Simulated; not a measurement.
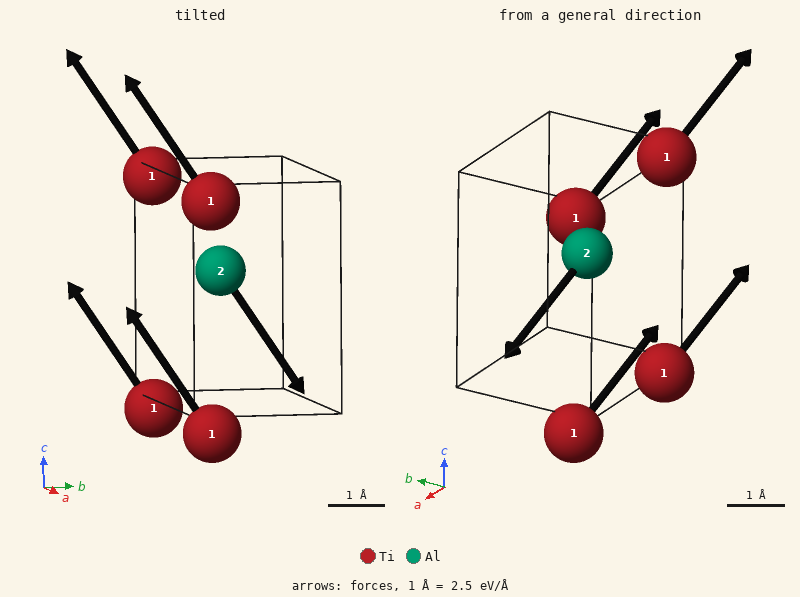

A spheres-only rendering, viewed slightly off an axis and from a general direction. The lines enclose the simulation cell; boundary atoms appear with their images. The arrows are the computed forces on the atoms.

System: TiAl. Setup: DFT PBEsol, scalar-relativistic, plane waves, PAW; a kinetic-energy cutoff of 420 eV, a 12×12×8 k-point mesh, Gaussian smearing of 0.15 eV, no spin polarisation.

> Judging by the arrows, is the geometry relaxed?

No. The atoms still feel forces of up to about 5.8 eV/Å, far above a usual threshold of 0.01 to 0.03 eV/Å.

> Which atom carries the strongest force?

Ti1 and Al2, about 5.8 eV/Å.

The structure was taken from a structure as deposited in the Crystallography Open Database. The cell was then strained or its atoms displaced on purpose. It was the input of a calculation with the program.

Cost: the PBEsol single point behind this (2 atoms in its input) needed 8.6 s of wall time on 2 threads of Arm Neoverse V2, with a peak memory of 0.56 GiB. The host was shared, so the time is rough. The program was a development build.
